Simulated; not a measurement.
## Geometry relaxation, with input and output: Mg$_{12}$SiCl$_{2}$O$_{12}$ (part 2 of 2)

The same run, continued: Mg$_{12}$SiCl$_{2}$O$_{12}$ (slab, 27 atoms in the cell); DFT PBE-D3(BJ), scalar-relativistic, plane waves, PAW, PAW set soft_1, no spin polarisation; cutoff 420 eV, 3×3×1 k-mesh, Fermi–Dirac smearing of 0.02 eV. The structure derives from an entry of the Crystallography Open Database. The input holds or restrains some coordinates. It belongs to a series of runs on one base structure; here: end point B relaxed.

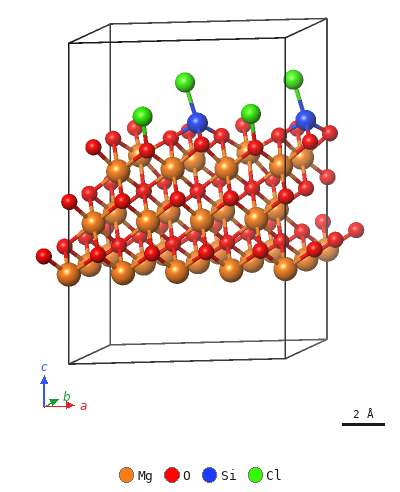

Fig. 1: The geometry at step 8 of the log (ball-and-stick view of the 2 × 1 repeat of the cell, with the vacuum cut short, seen slightly off an axis; bonded neighbours outside the cell are drawn too).

## Output, continued
```
--- Forces (eV/Å), atoms counted from 1 ---
  atom   1  Mg    -0.01983209     0.01132189    -3.67880044
  atom   2  O     -0.00095747    -0.00011376     3.58227335
  atom   3  Mg     0.00003767     0.00007366    -3.64257577
  atom   4  O      0.05341014    -0.03081088     3.67956421
  atom   5  Mg     0.01980433     0.01142231    -3.67884802
  atom   6  O     -0.00021981     0.06199567     3.67961259
  atom   7  Mg    -0.00011046    -0.02282123    -3.67887790
  atom   8  O     -0.05427879    -0.03108819     3.67969081
  atom   9  Mg    -0.00132838     0.00059386     0.02607912
  atom  10  O     -0.00103924     0.00058819    -0.00712073
  atom  11  Mg     0.00010102     0.00003021     0.02408161
  atom  12  O      0.00235604    -0.00126963    -0.00704554
  atom  13  Mg     0.00212449     0.00227357     0.02583105
  atom  14  O     -0.00062654     0.00100516    -0.00625568
  atom  15  Mg    -0.00112941    -0.00239613     0.02613877
  atom  16  O     -0.00012005     0.00073395    -0.00279776
  atom  17  Mg     0.00492435    -0.00309207    -0.00723229
  atom  18  O      0.00141253    -0.00025008     0.00407719
  atom  19  Mg     0.00143285    -0.00092413     0.00060896
  atom  20  O     -0.00380949     0.00174276     0.00215671
  atom  21  Mg    -0.00405351    -0.00132594    -0.00786852
  atom  22  O      0.00052856    -0.00225959     0.00388815
  atom  23  Mg    -0.00127423     0.00370116    -0.00696307
  atom  24  O      0.00211884     0.00022000     0.00404226
  atom  25  Si     0.00061718     0.00089060     0.01791585
  atom  26  Cl    -0.00071008    -0.00003135    -0.02232928
  atom  27  Cl     0.00062348    -0.00021186    -0.00911834
  max |Σ_I F_I| component: 1.27e-4 eV/Å
--- Relaxed structure (14 steps of the walk, 14 accepted, 0 SCFs on fresh bases) ---
  F+E_penalty+E_count = -32712.15431178 eV   max|allowed force component| = 2.614e-2 eV/Å
  atoms:
    - { symbol: Mg, position: [0.0, 0.0, 0.05743900999999999] }
    - { symbol: O, position: [0.33333341, 0.83333329, 0.11958538999999999] }
    - { symbol: Mg, position: [2.9999999984209325e-8, 0.49999998, 0.05743900999999999] }
    - { symbol: O, position: [0.33333338, 0.33333332, 0.11958538999999999] }
    - { symbol: Mg, position: [0.5000000399999999, 0.0, 0.05743900999999999] }
    - { symbol: O, position: [0.8333334599999997, 0.83333329, 0.11958538999999999] }
    - { symbol: Mg, position: [0.50000007, 0.49999998, 0.05743900999999999] }
    - { symbol: O, position: [0.83333342, 0.33333332, 0.11958538999999999] }
    - { symbol: Mg, position: [0.6643008960626862, 0.6678367386300271, 0.19641414052819425] }
    - { symbol: O, position: [-3.1515588285069285e-5, 0.49999873013179175, 0.26534396646371305] }
    - { symbol: Mg, position: [0.6666484364696765, 0.1666683083933444, 0.19688747258666697] }
    - { symbol: O, position: [0.00451215924912795, -0.0022681755883017874, 0.26851434118080103] }
    - { symbol: Mg, position: [0.16781755848231894, 0.6678296729806676, 0.19641860036659103] }
    - { symbol: O, position: [0.4976849249542485, 0.5045706426969113, 0.2685114633756491] }
    - { symbol: Mg, position: [0.16781793025427139, 0.16432931825693775, 0.1964144485261113] }
    - { symbol: O, position: [0.49768057287714457, -0.002287332760525474, 0.2684957715037148] }
    - { symbol: Mg, position: [0.33244215619471584, 0.3337569599187005, 0.33815529640644265] }
    - { symbol: O, position: [0.6665591944364732, 0.16669233191382626, 0.40371618495113215] }
    - { symbol: Mg, position: [0.3332643748349076, 0.8333440702430482, 0.3588720764744544] }
    - { symbol: O, position: [0.6884919292776142, 0.6557404523413816, 0.41495905764079866] }
    - { symbol: Mg, position: [0.83367922013402, 0.3337442675442924, 0.33816601252804307] }
    - { symbol: O, position: [0.15565705169899402, 0.18855309778486648, 0.4149551631509854] }
    - { symbol: Mg, position: [0.833677065259232, 0.8325449688973209, 0.3381591887106462] }
    - { symbol: O, position: [0.1556492365866633, 0.6557491127606919, 0.4149550157280223] }
    - { symbol: Si, position: [-5.9131044429755475e-5, 0.5000022183095579, 0.46148653025257674] }
    - { symbol: Cl, position: [0.6666097702524346, 0.16669723015863958, 0.5018781566349213] }
    - { symbol: Cl, position: [-0.00011564372785352606, 0.5000305826326749, 0.5772164383059044] }
```

## Trajectory as extended XYZ (Å, eV, eV/Å), 8 of the 14 frames kept, from step=1 to step=14
```
27
Lattice="5.3005 0.0000 0.0000 2.6502 4.5903 0.0000 0.0000 0.0000 17.4098" Properties=species:S:1:pos:R:3:forces:R:3 step=1 energy=-32697.16405
Mg    0.0000    0.0000    1.0000   -0.0021   0.0016  -4.3230
O     3.9754    3.8253    2.0820   -0.0231  -0.0119  -0.7738
Mg    1.3251    2.2952    1.0000    0.0012   0.0007  -4.3090
O     2.6502    1.5301    2.0820    0.0183   0.0203  -0.8493
Mg    2.6502    0.0000    1.0000    0.0009   0.0008  -4.3104
O     6.6256    3.8253    2.0820    0.0243   0.0048  -0.8603
Mg    3.9754    2.2952    1.0000   -0.0004  -0.0025  -4.3246
O     5.3005    1.5301    2.0820   -0.0204  -0.0096  -0.7906
Mg    5.3005    3.0602    3.1639    0.0748   0.0506   1.4947
O     1.3251    2.2952    4.2459    0.1322   0.1243  -1.6520
Mg    3.9754    0.7651    3.1639   -0.0770  -0.0505   1.3437
O     0.0000    0.0000    4.2459   -0.2938  -0.0064  -1.1417
Mg    2.6502    3.0602    3.1639   -0.0749  -0.0338   1.3751
O     3.9754    2.2952    4.2459   -0.1186  -0.1776  -1.1166
Mg    1.3251    0.7651    3.1639    0.0750   0.0364   1.5126
O     2.6502    0.0000    4.2459    0.1807   0.0919  -1.7174
Mg    2.6502    1.5301    5.3278   -0.8186   0.0531   2.4884
O     3.9754    0.7651    6.4098   -1.4564   0.1096   2.5637
Mg    3.9754    3.8253    5.3278    0.2034   0.2353   3.5711
O     5.3005    3.0602    6.4098    0.5275  -0.1658   1.8744
Mg    5.3005    1.5301    5.3278    0.6359   0.2766   3.6533
O     1.3251    0.7651    6.4098   -0.2534   0.7201   1.4901
Mg    6.6256    3.8253    5.3278   -0.2992  -0.6738   2.4895
O     2.6502    3.0602    6.4098   -0.9592  -0.2791   5.1416
Si    2.2085    2.8052    8.1398    0.5490   0.1168  -3.8052
Cl    3.0919    0.2550    7.7798    2.4515   1.0410  -0.3722
Cl    0.5748    3.1212    9.5878   -0.4773  -1.4729   1.3504
27
Lattice="5.3005 0.0000 0.0000 2.6502 4.5903 0.0000 0.0000 0.0000 17.4098" Properties=species:S:1:pos:R:3:forces:R:3 step=3 energy=-32702.98325
Mg    0.0000    0.0000    1.0000   -0.0127   0.0002  -3.7447
O     3.9754    3.8253    2.0820   -0.0518   0.0123   0.5609
Mg    1.3251    2.2952    1.0000    0.0080   0.0066  -3.7095
O     2.6502    1.5301    2.0820    0.0432   0.0516   0.5031
Mg    2.6502    0.0000    1.0000    0.0109   0.0089  -3.7200
O     6.6256    3.8253    2.0820    0.0358   0.0696   0.4944
Mg    3.9754    2.2952    1.0000   -0.0086  -0.0090  -3.7443
O     5.3005    1.5301    2.0820   -0.0603   0.0008   0.5827
Mg    5.2963    3.0640    3.2602   -0.0954  -0.0008   0.5965
O     1.3238    2.3063    4.3317    0.0885   0.0372   0.0973
Mg    3.9756    0.7691    3.2623    0.0393   0.0494   0.5922
O    -0.0020    0.0064    4.3724   -0.0201  -0.0523   0.3881
Mg    2.6527    3.0660    3.2608    0.0879   0.0519   0.5450
O     3.9727    2.3019    4.3734   -0.0810   0.0009   0.3574
Mg    1.3225    0.7664    3.2610   -0.0550  -0.0303   0.5769
O     2.6475    0.0069    4.3432    0.0032   0.0376   0.1446
Mg    2.6158    1.5448    5.5381   -0.1862  -0.1964   0.5662
O     3.9520    0.8017    6.6424   -0.5362  -0.0722   0.9670
Mg    3.9936    3.8497    5.6201    0.4281   0.2431   1.8405
O     5.3461    3.0632    6.6955    0.4969  -0.0800   0.9224
Mg    5.3212    1.5548    5.5864    0.1056   0.1795   1.5346
O     1.3292    0.8308    6.6934    0.2838   0.6175   1.3738
Mg    6.6112    3.8222    5.5421   -0.3393   0.0130   0.6437
O     2.6290    3.0745    6.6909    1.2850   0.9187  -0.2164
Si    2.0603    2.6841    8.0845   -3.2495  -1.9769   0.3922
Cl    3.3149    0.3267    8.0610    1.3439   1.0702   1.0794
Cl    0.5366    2.8550    9.7338    0.4359  -0.9511   0.3754
27
Lattice="5.3005 0.0000 0.0000 2.6502 4.5903 0.0000 0.0000 0.0000 17.4098" Properties=species:S:1:pos:R:3:forces:R:3 step=5 energy=-32707.45826
Mg    0.0000    0.0000    1.0000   -0.0233   0.0030  -3.5312
O     3.9754    3.8253    2.0820   -0.0397   0.0241   1.6664
Mg    1.3251    2.2952    1.0000    0.0129   0.0083  -3.4711
O     2.6502    1.5301    2.0820    0.0701   0.0363   1.6378
Mg    2.6502    0.0000    1.0000    0.0222   0.0170  -3.4974
O     6.6256    3.8253    2.0820    0.0397   0.1031   1.6489
Mg    3.9754    2.2952    1.0000   -0.0126  -0.0199  -3.5298
O     5.3005    1.5301    2.0820   -0.0746  -0.0113   1.6762
Mg    5.2915    3.0652    3.3305   -0.1252  -0.0496  -0.1992
O     1.3262    2.3108    4.3968   -0.0922  -0.1103   1.0855
Mg    3.9789    0.7723    3.3339    0.1178   0.0957  -0.0986
O     0.0031    0.0085    4.4733    0.1715   0.0891   1.0173
Mg    2.6592    3.0709    3.3305    0.1250   0.0786  -0.1129
O     3.9738    2.3062    4.4729    0.0970   0.0768   0.9291
Mg    1.3202    0.7647    3.3312   -0.1159  -0.0227  -0.2506
O     2.6473    0.0100    4.4233   -0.1605  -0.0225   1.1757
Mg    2.6011    1.5489    5.6606    0.5624   0.0862  -0.2976
O     3.9396    0.8256    6.7983   -0.0917  -0.2866  -0.0783
Mg    4.0274    3.8696    5.8493   -0.0381  -0.1480   1.0407
O     5.4036    3.0555    6.8867    0.9775  -0.2387   1.2195
Mg    5.3326    1.5659    5.7625   -0.5055  -0.0640   0.0123
O     1.3438    0.8901    6.9050    0.4279   1.0551   1.9310
Mg    6.6038    3.8261    5.6676    0.1108   0.5058  -0.1599
O     2.6075    3.0815    6.8365    1.5836   0.7137   0.7034
Si    1.7193    2.4985    8.0236   -5.0964  -2.2608  -1.9929
Cl    3.4998    0.4512    8.2963    0.9931   1.1252   1.8224
Cl    0.4858    2.6946    9.8732    1.0642  -0.7832  -0.3471
27
Lattice="5.3005 0.0000 0.0000 2.6502 4.5903 0.0000 0.0000 0.0000 17.4098" Properties=species:S:1:pos:R:3:forces:R:3 step=7 energy=-32710.54669
Mg    0.0000    0.0000    1.0000   -0.0291  -0.0003  -4.0970
O     3.9754    3.8253    2.0820   -0.0279   0.0368   2.8432
Mg    1.3251    2.2952    1.0000    0.0186   0.0132  -4.0246
O     2.6502    1.5301    2.0820    0.0873   0.0384   2.9328
Mg    2.6502    0.0000    1.0000    0.0294   0.0205  -4.0575
O     6.6256    3.8253    2.0820    0.0414   0.1209   2.9510
Mg    3.9754    2.2952    1.0000   -0.0178  -0.0225  -4.0941
O     5.3005    1.5301    2.0820   -0.0760  -0.0008   2.8698
Mg    5.2880    3.0661    3.3402    0.0409   0.0663  -0.3233
O     1.3227    2.3091    4.4614   -0.0725  -0.0022   0.9297
Mg    3.9833    0.7758    3.3459   -0.0397  -0.0213  -0.2387
O     0.0177    0.0151    4.5414    0.2082  -0.0075   0.7067
Mg    2.6650    3.0756    3.3439   -0.0222   0.0006  -0.2354
O     3.9835    2.3155    4.5376    0.0761   0.2026   0.6958
Mg    1.3181    0.7641    3.3394    0.0670   0.0112  -0.3397
O     2.6399    0.0093    4.5024   -0.1534  -0.0655   0.9549
Mg    2.6242    1.5612    5.6895    0.4318   0.2089  -0.0239
O     3.9351    0.8148    6.8415    0.0464  -0.1335  -0.2793
Mg    4.0357    3.8691    5.9744   -0.2958  -0.0414   0.6429
O     5.4627    3.0337    6.9876   -1.4113   0.6496  -0.3351
Mg    5.3136    1.5569    5.7859   -0.3946  -0.2621  -0.5903
O     1.3476    0.9495    7.0342   -0.1433  -0.9672   0.3497
Mg    6.6236    3.8464    5.6963    0.4021   0.3241  -0.1800
O     2.6084    3.0796    6.9423   -0.1312  -0.1796   1.5301
Si    1.3904    2.3862    7.8459   -0.7484   0.0748   1.0767
Cl    3.6136    0.5593    8.4327    0.6515   0.7790   1.4669
Cl    0.5734    2.5983    9.8582    1.4629  -0.8428  -1.1360
27
Lattice="5.3005 0.0000 0.0000 2.6502 4.5903 0.0000 0.0000 0.0000 17.4098" Properties=species:S:1:pos:R:3:forces:R:3 step=8 energy=-32711.40509
Mg    0.0000    0.0000    1.0000   -0.0274  -0.0001  -4.0323
O     3.9754    3.8253    2.0820   -0.0347   0.0454   2.8496
Mg    1.3251    2.2952    1.0000    0.0177   0.0130  -3.9641
O     2.6502    1.5301    2.0820    0.0813   0.0457   2.9700
Mg    2.6502    0.0000    1.0000    0.0278   0.0205  -4.0029
O     6.6256    3.8253    2.0820    0.0384   0.1255   2.9965
Mg    3.9754    2.2952    1.0000   -0.0176  -0.0208  -4.0273
O     5.3005    1.5301    2.0820   -0.0781   0.0048   2.9280
Mg    5.2875    3.0698    3.3455    0.0591   0.0845   0.3616
O     1.3174    2.3104    4.5106    0.0366   0.0376   0.0016
Mg    3.9814    0.7761    3.3531   -0.1028  -0.0351   0.3909
O     0.0250    0.0135    4.5846    0.0452  -0.1119  -0.1879
Mg    2.6641    3.0768    3.3519   -0.0684  -0.0478   0.3443
O     3.9822    2.3264    4.5802   -0.1228   0.1208  -0.2295
Mg    1.3196    0.7648    3.3445    0.1101   0.0283   0.3465
O     2.6306    0.0084    4.5585   -0.0550   0.0286  -0.0971
Mg    2.6286    1.5657    5.7255    0.0845   0.1091   0.6481
O     3.9411    0.8157    6.8671   -0.2030  -0.3295   1.0646
Mg    4.0075    3.8650    6.0403   -0.5008   0.0711   0.5320
O     5.3994    3.0518    7.0006   -0.2416   0.0542   0.1039
Mg    5.2909    1.5482    5.7825    0.1145   0.0249   0.0671
O     1.3248    0.9154    7.0796   -0.1951  -0.1237   0.1056
Mg    6.6242    3.8556    5.7250    0.1899   0.0291   0.5220
O     2.5849    3.0684    7.0515   -0.5308  -0.2078   0.6721
Si    1.3122    2.3677    7.8555   -0.0634   0.0168   0.8490
Cl    3.7007    0.6520    8.5805    0.3939   0.5156  -0.5780
Cl    0.7216    2.4939    9.8546    1.0429  -0.4988  -0.6354
27
Lattice="5.3005 0.0000 0.0000 2.6502 4.5903 0.0000 0.0000 0.0000 17.4098" Properties=species:S:1:pos:R:3:forces:R:3 step=10 energy=-32712.03685
Mg    0.0000    0.0000    1.0000   -0.0230   0.0073  -3.9130
O     3.9754    3.8253    2.0820   -0.0361   0.0380   3.4004
Mg    1.3251    2.2952    1.0000    0.0052   0.0067  -3.8712
O     2.6502    1.5301    2.0820    0.0514   0.0149   3.4958
Mg    2.6502    0.0000    1.0000    0.0219   0.0154  -3.9091
O     6.6256    3.8253    2.0820   -0.0004   0.1064   3.5237
Mg    3.9754    2.2952    1.0000   -0.0074  -0.0207  -3.9102
O     5.3005    1.5301    2.0820   -0.0820  -0.0015   3.5100
Mg    5.2867    3.0727    3.3855    0.0104   0.0095   0.1068
O     1.3175    2.3081    4.5741   -0.0271   0.0073   0.0790
Mg    3.9736    0.7726    3.3945   -0.0239  -0.0065   0.0820
O     0.0172    0.0023    4.6362   -0.0432   0.0011   0.0545
Mg    2.6572    3.0726    3.3886   -0.0203   0.0003   0.0490
O     3.9684    2.3274    4.6308   -0.0177  -0.0118   0.0590
Mg    1.3216    0.7636    3.3837    0.0040   0.0006   0.1048
O     2.6233    0.0050    4.6250    0.0274   0.0102   0.0713
Mg    2.6287    1.5557    5.8230   -0.0262   0.0354   0.1397
O     3.9448    0.7923    6.9657    0.0159  -0.0819  -0.0323
Mg    3.9673    3.8539    6.1554   -0.1532  -0.0409   0.1437
O     5.3739    3.0369    7.1118   -0.0026  -0.0724   0.2398
Mg    5.2860    1.5456    5.8351    0.0524   0.0581  -0.0240
O     1.3048    0.8898    7.1665   -0.0643  -0.0054  -0.0305
Mg    6.6161    3.8457    5.8181    0.0142  -0.0759   0.1062
O     2.5550    3.0416    7.1744   -0.0180   0.0273  -0.0412
Si    1.2981    2.3328    7.9531   -0.0731  -0.0513   0.0363
Cl    3.8326    0.7390    8.6381    0.1242   0.1479   0.2967
Cl    1.0757    2.3654    9.9469    0.2911  -0.1178   0.2304
27
Lattice="5.3005 0.0000 0.0000 2.6502 4.5903 0.0000 0.0000 0.0000 17.4098" Properties=species:S:1:pos:R:3:forces:R:3 step=12 energy=-32712.15358
Mg    0.0000    0.0000    1.0000   -0.0198   0.0118  -3.7045
O     3.9754    3.8253    2.0820   -0.0015   0.0005   3.6392
Mg    1.3251    2.2952    1.0000   -0.0009   0.0000  -3.6674
O     2.6502    1.5301    2.0820    0.0518  -0.0320   3.7334
Mg    2.6502    0.0000    1.0000    0.0196   0.0110  -3.7044
O     6.6256    3.8253    2.0820   -0.0030   0.0625   3.7356
Mg    3.9754    2.2952    1.0000    0.0006  -0.0228  -3.7045
O     5.3005    1.5301    2.0820   -0.0560  -0.0310   3.7357
Mg    5.2904    3.0658    3.4206    0.0022  -0.0018  -0.0129
O     1.3244    2.2951    4.6215    0.0029   0.0030  -0.0200
Mg    3.9748    0.7651    3.4282    0.0060  -0.0029  -0.0046
O     0.0180   -0.0109    4.6779   -0.0016   0.0036  -0.0219
Mg    2.6591    3.0655    3.4199   -0.0005   0.0020  -0.0023
O     3.9744    2.3158    4.6771    0.0003   0.0062  -0.0146
Mg    1.3248    0.7543    3.4203   -0.0026  -0.0018  -0.0070
O     2.6316   -0.0103    4.6775   -0.0077  -0.0014  -0.0200
Mg    2.6456    1.5322    5.8876    0.0062  -0.0013   0.0247
O     3.9751    0.7649    7.0310   -0.0084   0.0038  -0.1083
Mg    3.9739    3.8257    6.2465   -0.0002   0.0025   0.0300
O     5.3862    3.0099    7.2255   -0.0081   0.0092  -0.0087
Mg    5.3032    1.5328    5.8863   -0.0034  -0.0108   0.0368
O     1.3238    0.8660    7.2276    0.0036  -0.0251  -0.0267
Mg    6.6242    3.8213    5.8867    0.0083  -0.0004   0.0279
O     2.5620    3.0103    7.2270    0.0247   0.0116  -0.0230
Si    1.3242    2.2959    8.0369   -0.0211   0.0001  -0.0051
Cl    3.9714    0.7626    8.7286    0.0045   0.0076   0.0993
Cl    1.3205    2.2968   10.0514    0.0040  -0.0040  -0.0065
27
Lattice="5.3005 0.0000 0.0000 2.6502 4.5903 0.0000 0.0000 0.0000 17.4098" Properties=species:S:1:pos:R:3:forces:R:3 step=14 energy=-32712.15431
Mg    0.0000    0.0000    1.0000   -0.0198   0.0113  -3.6788
O     3.9754    3.8253    2.0820   -0.0010  -0.0001   3.5823
Mg    1.3251    2.2952    1.0000    0.0000   0.0001  -3.6426
O     2.6502    1.5301    2.0820    0.0534  -0.0308   3.6796
Mg    2.6502    0.0000    1.0000    0.0198   0.0114  -3.6788
O     6.6256    3.8253    2.0820   -0.0002   0.0620   3.6796
Mg    3.9754    2.2952    1.0000   -0.0001  -0.0228  -3.6789
O     5.3005    1.5301    2.0820   -0.0543  -0.0311   3.6797
Mg    5.2910    3.0656    3.4195   -0.0013   0.0006   0.0261
O     1.3249    2.2952    4.6196   -0.0010   0.0006  -0.0071
Mg    3.9753    0.7651    3.4278    0.0001   0.0000   0.0241
O     0.0179   -0.0104    4.6748    0.0024  -0.0013  -0.0070
Mg    2.6594    3.0656    3.4196    0.0021   0.0023   0.0258
O     3.9752    2.3162    4.6747   -0.0006   0.0010  -0.0063
Mg    1.3250    0.7543    3.4195   -0.0011  -0.0024   0.0261
O     2.6319   -0.0105    4.6745   -0.0001   0.0007  -0.0028
Mg    2.6466    1.5321    5.8872    0.0049  -0.0031  -0.0072
O     3.9749    0.7652    7.0286    0.0014  -0.0003   0.0041
Mg    3.9750    3.8253    6.2479    0.0014  -0.0009   0.0006
O     5.3872    3.0101    7.2243   -0.0038   0.0017   0.0022
Mg    5.3034    1.5320    5.8874   -0.0041  -0.0013  -0.0079
O     1.3248    0.8655    7.2243    0.0005  -0.0023   0.0039
Mg    6.6253    3.8217    5.8873   -0.0013   0.0037  -0.0070
O     2.5629    3.0101    7.2243    0.0021   0.0002   0.0040
Si    1.3248    2.2952    8.0344    0.0006   0.0009   0.0179
Cl    3.9751    0.7652    8.7376   -0.0007   0.0000  -0.0223
Cl    1.3246    2.2953   10.0492    0.0006  -0.0002  -0.0091
```

## Results in brief

| quantity | value |
| --- | --- |
| outcome | converged under the restraints of the input |
| electrons treated | 210 |
| free energy | −32712.1543 eV |
| Fermi energy | 5.723 eV |
| final volume | 423.60 Å³ |
| largest force (length of the vector) at the end, held atoms and coordinates included | 3.680 eV/Å |
| hardware | 4 threads of Intel Xeon (Sapphire Rapids), 32 GiB of memory available, shared host |
| wall time | 75 s (CPU time 4.7 min) |
| peak memory | 1.4 GiB |
